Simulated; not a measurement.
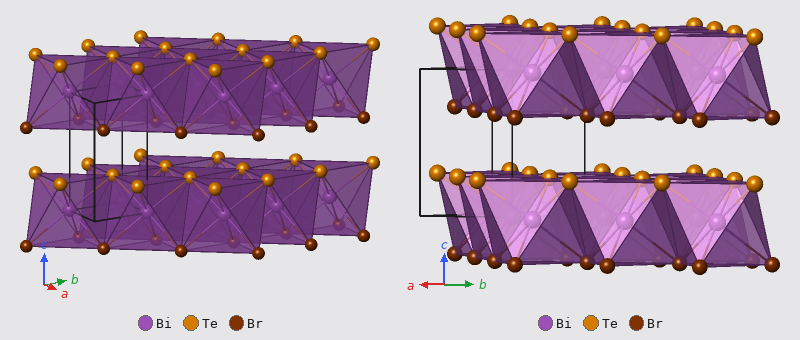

Polyhedra are drawn about Bi (bonds: Bi–Br below 3.5 Å and Bi–Te below 3.4 Å); other atoms are plain spheres. Two views of the same piece.

System BiTeBr (space group P3m1, No. 156); source of the atomic positions: the geometry relaxed with the program, DFT, PBE-D4, plane waves, PAW.

### What figure surrounds each Bi atom, and what does it share with the other drawn polyhedra?

Bi: BiTe3Br3 octahedron, sharing edges with six neighbours.

### How do these polyhedra hang together as a whole?

They form layers of edge-sharing octahedra parallel to (001).

The PBE-D4 relaxation behind this (3 atoms in its input) took 5.5 s of wall time on 2 threads of AMD EPYC 7R13 (Zen 3), with a peak memory of 0.52 GiB. The host was shared, and the program was a development build.
